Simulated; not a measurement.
## Geometry relaxation, with input and output: Ti (part 1 of 2)

System: Ti (P6₃/mmc, 2 atoms in the cell).
Method: DFT PBEsol, scalar-relativistic, plane waves, PAW, no spin polarisation.

The structure derives from an entry of the Crystallography Open Database. It belongs to a series of runs on one base structure; here: relaxed at 18 GPa. Figures and captions count atoms from 1; the log counts them from 0 in places.

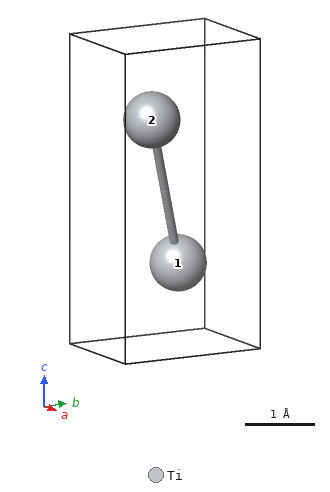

Figure 1. The structure as given in the input (ball-and-stick view of the cell of the calculation, seen slightly off an axis; atoms are numbered from 1 in the order of the input). Near neighbours in the crystal (not all of them lie inside the picture): Ti has 12 Ti at 2.80 to 2.85 Å.

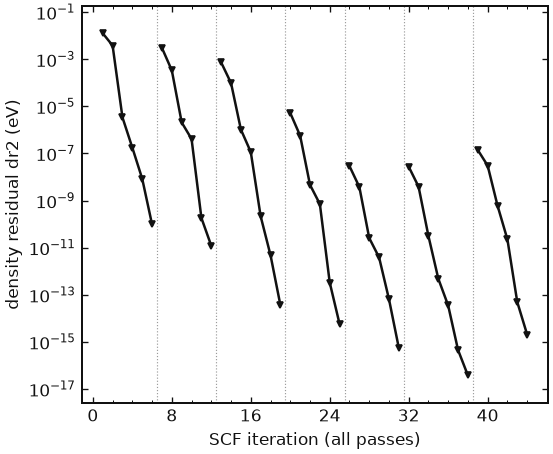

Figure 2. Convergence of the self-consistent field: density residual dr2 against the SCF iteration. The dotted lines part the SCF passes of the relaxation: geometry steps, rejected trials and re-solves on a re-selected basis. The 7 passes take 6 to 7 iterations each, 44 in all.

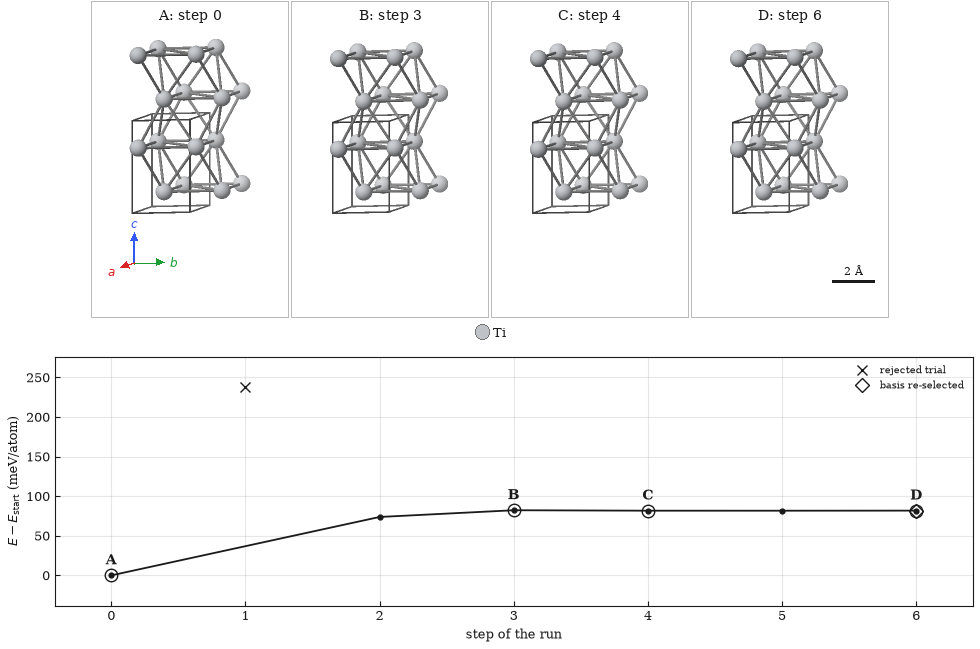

Figure 3. Frames of the relaxation (ball-and-stick view of the cell of the calculation, repeated 2 × 2 × 2, seen slightly off an axis) above the curves, on which the letters mark them (the first geometry is step 0 here and step 1 in the log).

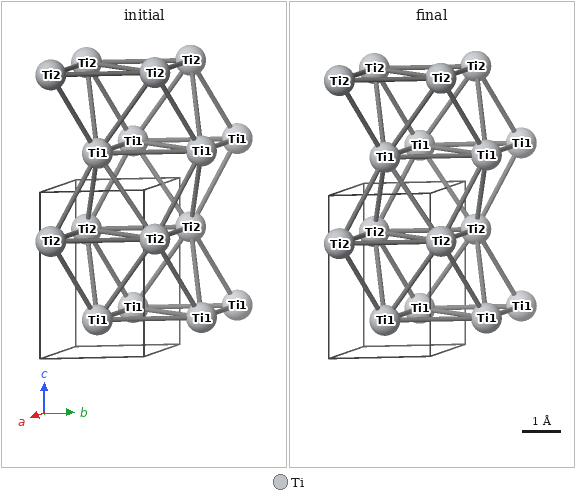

Figure 4. Before (left) and after (right) the relaxation, at one scale (ball-and-stick view of the cell of the calculation, repeated 2 × 2 × 2, seen slightly off an axis). After 5 geometry steps the energy has risen by 81.7 meV per atom. With the target pressure of 18 GPa, the enthalpy E + pV changes by −38.6 meV per atom. All forces vanish by symmetry, so only the cell relaxes. The pressure goes from 7.01 to 18.01 GPa. The line search rejected the trial step at point 1 (counted from 0) and went back. The atoms keep their places relative to the cell (all moves are under 0.005 Å). Cell: a = b 2.849 → 2.780 Å (−2.4 %), c 4.524 → 4.429 Å (−2.1 %). Volume −6.7 %. Among the contacts that change: Ti1–Ti1 2.849 → 2.780 Å, Ti1–Ti2 2.797 → 2.735 Å. The space group stays P6_3/mmc (No. 194). A last SCF at the same geometry on a re-selected plane-wave basis shifts the energy by +0.1 meV per atom. (Atoms are counted from 1 in the order of the input.)

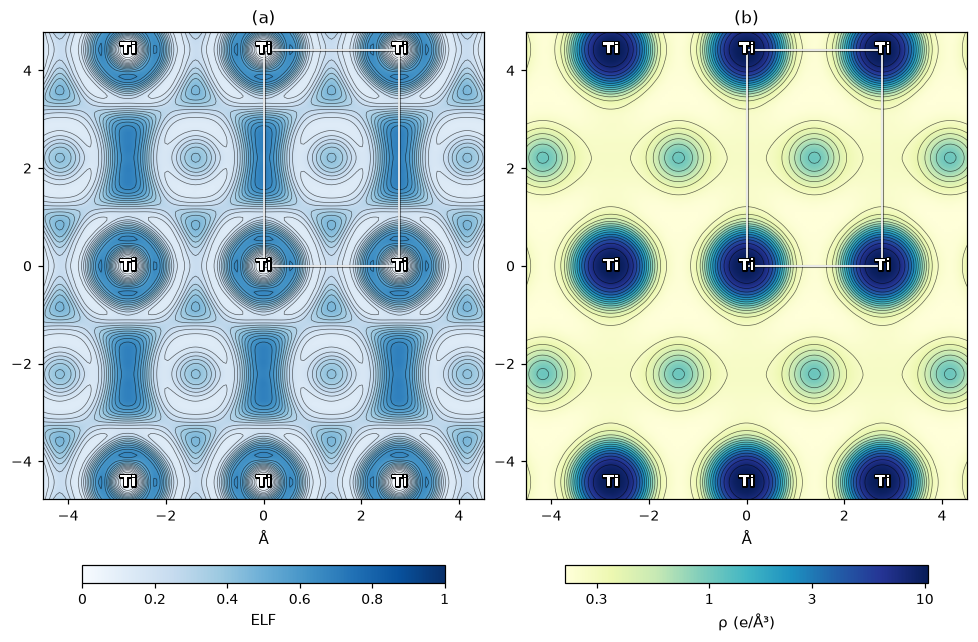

Figure 5. (a) electron localisation function; (b) valence charge density (pseudo) on the (100) plane of the conventional cell. The section cuts through Ti sites. Ti–Ti (2.78 Å): ρ at the midpoint is about 0.23 e/Å³; the ELF is about 0.25 at the midpoint (no shared electron pair). Away from the nuclei the density in this plane falls to 0.22 e/Å³ at its lowest. The strong features right at Ti lie inside the PAW spheres (semicore, d or f shells) and say nothing about bonding. The fields are those of the smooth PAW valence density.

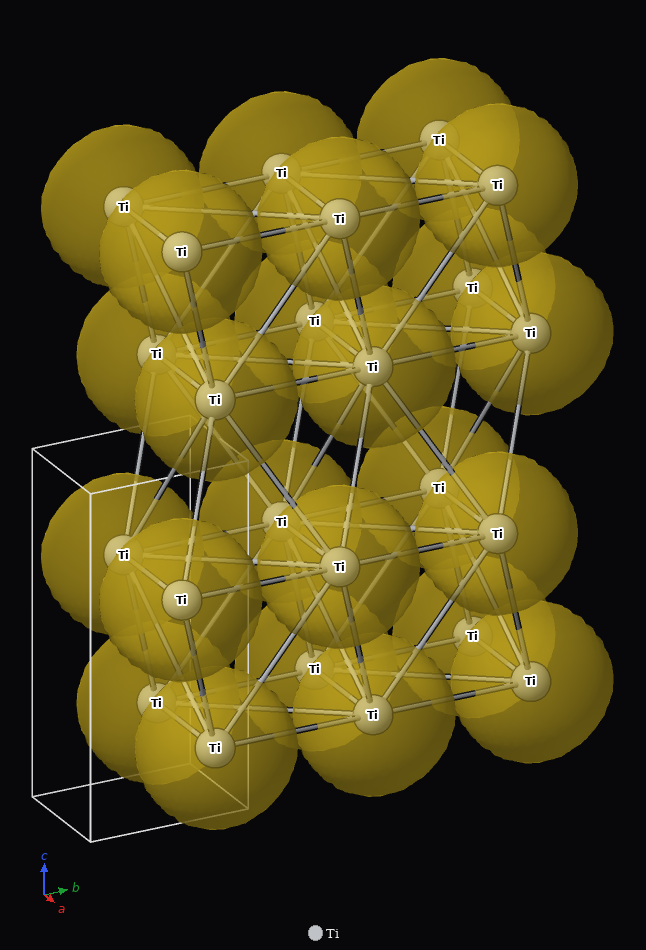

Figure 6. Isosurface of the valence charge density (pseudo) at 0.4 e/Å³ (yellow), seen slightly off an axis. Sticks mark near contacts. The outline is the cell set on symmetry axes. At this value the density breaks into separate islands; it holds about 80 % of the electrons treated as valence (semicore included). It is pinched off along the Ti–Ti (2.74 Å) and Ti–Ti (2.78 Å) contacts. On the grid the lowest density along these lines, outside the cores, is 0.23 e/Å³ (Ti–Ti, 2.74 Å) and 0.23 e/Å³ (Ti–Ti, 2.78 Å).

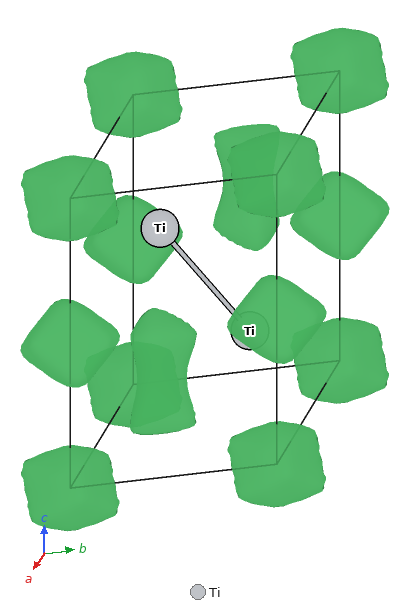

Figure 7. Isosurface of the ELF at 0.5 (green), seen at an oblique angle. Only the valence region is drawn (cores and ρ < 0.01 e/Å³ removed). Sticks mark near contacts. The outline is the cell set on symmetry axes. Profiles from the grid: Ti–Ti (2.74 Å): the ELF is about 0.20 at the midpoint; no localised pair between them. Ti–Ti (2.78 Å): the ELF is about 0.25 at the midpoint (no shared electron pair).

The input that produced these results follows, with the program's output.

## The input
```yaml
crystal:
  lattice:
    - [2.8485852831, 0.0, 0.0]
    - [-1.4242926415, 2.46694722, 0.0]
    - [0.0, 0.0, 4.52412856]
  atoms:
    - { symbol: Ti, position: [0.3333333333, 0.6666666667, 0.25] }
    - { symbol: Ti, position: [0.6666666667, 0.3333333333, 0.75] }
basis:
  ecutwfc: 420
kpoints:
  mp_grid: { grid: [18, 18, 10] }
hamiltonian:
  xc: pbesol
scf:
  occupations: { method: fermi_dirac, width: 0.15 }
output:
  forces: true
  stress: true
  eigenvalues: true
  write_density: true
  write_potential: true
  elf: true
  volumetric_format: npy
relax:
  adjacent_minimum: "off"
  f_tol: 0.001
  max_steps: 60
  cell: { stress_tol: 0.02, p_target: 18.0 }
```

Command:
```bash
dft run input.yaml --threads 1 --pin off --max-ram 3072MiB --backend cpu --events-out ev --progress --plain --runs-dir out
```

## The program's output
```
Engine: dft, x86_64-unknown-linux-gnu
Pseudopotentials: kind: paw
Pseudopotential: Ti, paw, valence charge 12, recommended cutoff 420 eV (normal), Ti.paw
Functional definition: PBEsol
  exchange = pbesol_x
  correlation = pbesol_c
Crystal: 2 atoms, lattice volume = 31.792 Å³
Basis set: ecut = 420 eV, 615 PW (Γ), exchange–correlation on 40×40×64 points (8 copies of the dense FFT grid, shifted against one another)
Bands: 16, of which v1, the nominal top of the filled ones, is band 12 counted from 1 (11 counted from 0)
Symmetry: 24 space group operations
Space group: P63/mmc (ITA 194), of the structure as read, at distance tolerance 3.2e-5 Å
k-points: 222 of 3240
Non-local potential: Ti, projectors of the file, l = 0: 3, l = 1: 2, l = 2: 3, l = 3: 1
PAW form: soft (Blöchl's): semilocal exchange-correlation on the pseudo side does not see the compensation charge
PAW frozen core: Ti, regenerated for the run's functional, and the local potential with it (the file was generated under x = pbe(κ = 0.804, μ = 0.2195149727645171), c = pbe(β = 0.06672455060314922))
PAW one-centre angular grid: Ti, 590 points (default); XC on 64 Gauss nodes
Initial density: superposition of atomic densities (neutral atoms: chi_scale 0, normalization atom), corrected by the library's trained network
Initial wavefunctions: pseudopotential atomic-orbital guess
Functional: x = pbesol(κ = 0.804, μ = 0.12345679012345678), c = pbesol(β = 0.046)
SCF iter   1: F=—  HF=-4947.843990 eV  |F-HF|=—  |Δ(HF+E_count)|=         —  Δρ=7.21e-3  dr2=1.26e-2  ethr=1.77e-3  ⟨swp⟩=4.4  Hψ=32434  notcnv=0
automatic band count: the SCF goes on with 20 bands, as 16 were too few: the levels above may hold too much charge
preconditioner: auto → none  [metal: Δε(μ)=0.004 eV  Ē_g=4.564 eV  σ=0.150 eV  W_gap=0.01  n_scr=8 (ndim 8)  ℏωp=18.6 eV  f_vac=0.000  D(μ)=2.15/eV (n_scr^D=22)  sad-step TF]
SCF iter   2: F=—  HF=-4947.840585 eV  |F-HF|=—  |Δ(HF+E_count)|=   3.40e-3  Δρ=3.80e-3  dr2=3.81e-3  ethr=5.24e-5  ⟨swp⟩=1.0  Hψ=6216  notcnv=0
SCF iter   3: F=—  HF=-4947.839462 eV  |F-HF|=—  |Δ(HF+E_count)|=   1.12e-3  Δρ=1.49e-4  dr2=3.38e-6  ethr=1.59e-5  ⟨swp⟩=2.9  Hψ=7591  notcnv=0
SCF iter   4: F=—  HF=-4947.839431 eV  |F-HF|=—  |Δ(HF+E_count)|=   3.09e-5  Δρ=3.29e-5  dr2=1.76e-7  ethr=1.41e-8  ⟨swp⟩=2.0  Hψ=7457  notcnv=0
iter 5 did not close the SCF: its close was put off for the readings that it lacked (scf_convergence_deferred on its scf_iter line)
SCF iter   5: F=-4947.839432 eV  HF=-4947.839432 eV  |F-HF|=8.27e-9  |Δ(HF+E_count)|=   6.23e-8  Δρ=7.62e-6  dr2=8.45e-9  ethr=7.32e-10  ⟨swp⟩=2.8  Hψ=7445  notcnv=0
SCF iter   6: F=-4947.839432 eV  HF=-4947.839432 eV  |F-HF|=1.15e-10  |Δ(HF+E_count)|=   1.00e-8  Δρ=8.58e-7  dr2=9.63e-11  ethr=3.52e-11  ⟨swp⟩=4.0  Hψ=19885  notcnv=0
SCF 1 converged in 6 iterations: F = -4947.839432 eV  dr2 = 9.63e-11
  greatest PAW one-centre occupation: 0.999 electrons in one spin orbital (limit 2), on the Ti atom at site 1 (counted from 0), in its partial waves of l = 0
relax step   1: F+E_penalty+E_count = -4947.83943152 eV  Δ(F+E_penalty+E_count) = +0.000e0 eV  max|allowed force component| = 1.573e-16 eV/Å  Δτ_max = 0.0000 Å  P = +7.005 GPa  Ω = 31.792 Å³  (6 SCF iters, dr2 threshold 1.00e-7 eV, accepted)
Crystal: 2 atoms, lattice volume = 27.611 Å³
Basis set: ecut = 420 eV, 549 PW (Γ), exchange–correlation on 40×40×64 points (8 copies of the dense FFT grid, shifted against one another)
Bands: 20, of which v1, the nominal top of the filled ones, is band 12 counted from 1 (11 counted from 0)
Initial density: handed on by an earlier stage of this run
Initial wavefunctions: those handed on with the density
iter 1 solved again at ethr=1.24e-5 eV; its pass at ethr=3.10e-3 eV (dr2=2.98e-3 eV) is discarded
SCF iter   1: F=—  HF=-4947.358802 eV  |F-HF|=—  |Δ(HF+E_count)|=         —  Δρ=4.02e-3  dr2=3.02e-3  ethr=1.24e-5  ⟨swp⟩=1.0  Hψ=23114  notcnv=0
preconditioner: auto → none  [metal: Δε(μ)=0.008 eV  Ē_g=5.196 eV  σ=0.150 eV  W_gap=0.01  n_scr=2 (ndim 8)  ℏωp=20.0 eV  f_vac=0.000  D(μ)=1.89/eV (n_scr^D=22)]
SCF iter   2: F=—  HF=-4947.361519 eV  |F-HF|=—  |Δ(HF+E_count)|=   2.72e-3  Δρ=1.70e-3  dr2=3.36e-4  ethr=1.24e-5  ⟨swp⟩=2.0  Hψ=5231  notcnv=0
SCF iter   3: F=—  HF=-4947.362740 eV  |F-HF|=—  |Δ(HF+E_count)|=   1.22e-3  Δρ=1.44e-4  dr2=2.08e-6  ethr=1.40e-6  ⟨swp⟩=2.5  Hψ=6722  notcnv=0
SCF iter   4: F=—  HF=-4947.362731 eV  |F-HF|=—  |Δ(HF+E_count)|=   8.94e-6  Δρ=4.01e-5  dr2=4.11e-7  ethr=8.67e-9  ⟨swp⟩=2.0  Hψ=7625  notcnv=0
iter 5 did not close the SCF: its close was put off for the readings that it lacked (scf_convergence_deferred on its scf_iter line)
SCF iter   5: F=-4947.362731 eV  HF=-4947.362731 eV  |F-HF|=1.68e-10  |Δ(HF+E_count)|=   1.64e-7  Δρ=1.33e-6  dr2=1.81e-10  ethr=1.71e-9  ⟨swp⟩=2.0  Hψ=5226  notcnv=0
SCF iter   6: F=-4947.362731 eV  HF=-4947.362731 eV  |F-HF|=3.64e-12  |Δ(HF+E_count)|=  1.91e-11  Δρ=3.35e-7  dr2=1.20e-11  ethr=1.00e-12  ⟨swp⟩=3.3  Hψ=18542  notcnv=0
SCF 2 converged in 6 iterations: F = -4947.362731 eV  dr2 = 1.20e-11
relax step   2: F+E_penalty+E_count = -4947.36273058 eV  Δ(F+E_penalty+E_count) = +4.767e-1 eV  max|allowed force component| = 4.163e-16 eV/Å  Δτ_max = 0.0000 Å  P = +31.846 GPa  Ω = 27.611 Å³  energy of the carried Pulay correction = +3.411e-4 eV  (6 SCF iters, dr2 threshold 2.00e-7 eV, rejected (line search))
Crystal: 2 atoms, lattice volume = 29.796 Å³
Basis set: ecut = 420 eV, 579 PW (Γ), exchange–correlation on 40×40×64 points (8 copies of the dense FFT grid, shifted against one another)
iter 1 solved again at ethr=3.02e-6 eV; its pass at ethr=3.10e-3 eV (dr2=7.24e-4 eV) is discarded
SCF iter   1: F=—  HF=-4947.690473 eV  |F-HF|=—  |Δ(HF+E_count)|=         —  Δρ=2.00e-3  dr2=7.30e-4  ethr=3.02e-6  ⟨swp⟩=1.0  Hψ=24593  notcnv=0
preconditioner: auto → none  [metal: Δε(μ)=0.007 eV  Ē_g=4.805 eV  σ=0.150 eV  W_gap=0.01  n_scr=8 (ndim 8)  ℏωp=19.2 eV  f_vac=0.000  D(μ)=2.06/eV (n_scr^D=22)]
SCF iter   2: F=—  HF=-4947.691483 eV  |F-HF|=—  |Δ(HF+E_count)|=   1.01e-3  Δρ=9.02e-4  dr2=9.71e-5  ethr=3.02e-6  ⟨swp⟩=2.0  Hψ=5206  notcnv=0
SCF iter   3: F=—  HF=-4947.691895 eV  |F-HF|=—  |Δ(HF+E_count)|=   4.12e-4  Δρ=8.53e-5  dr2=1.03e-6  ethr=4.05e-7  ⟨swp⟩=3.0  Hψ=7904  notcnv=0
SCF iter   4: F=—  HF=-4947.691866 eV  |F-HF|=—  |Δ(HF+E_count)|=   2.81e-5  Δρ=1.99e-5  dr2=1.15e-7  ethr=4.28e-9  ⟨swp⟩=2.0  Hψ=7641  notcnv=0
SCF iter   5: F=—  HF=-4947.691866 eV  |F-HF|=—  |Δ(HF+E_count)|=   4.35e-8  Δρ=1.09e-6  dr2=2.15e-10  ethr=4.79e-10  ⟨swp⟩=2.0  Hψ=5211  notcnv=0
SCF iter   6: F=—  HF=-4947.691866 eV  |F-HF|=—  |Δ(HF+E_count)|=  7.09e-11  Δρ=1.83e-7  dr2=4.80e-12  ethr=1.00e-12  ⟨swp⟩=2.5  Hψ=7476  notcnv=0
SCF iter   7: F=-4947.691866 eV  HF=-4947.691866 eV  |F-HF|=9.09e-13  |Δ(HF+E_count)|=  9.09e-13  Δρ=2.53e-8  dr2=3.65e-14  ethr=1.00e-12  ⟨swp⟩=4.0  Hψ=12606  notcnv=0
SCF 3 converged in 7 iterations: F = -4947.691866 eV  dr2 = 3.65e-14
relax step   3: F+E_penalty+E_count = -4947.69186633 eV  Δ(F+E_penalty+E_count) = +1.476e-1 eV  max|allowed force component| = 2.452e-16 eV/Å  Δτ_max = 0.0000 Å  P = +17.150 GPa  Ω = 29.796 Å³  energy of the carried Pulay correction = +1.571e-4 eV  (7 SCF iters, accepted)
```

Time and hardware: the PBEsol cell relaxation behind this (2 atoms in its input) took 24 s on one thread of Intel Xeon 6975P-C (Granite Rapids), with a peak memory of 0.46 GiB. The host was shared, and the program was a development build.
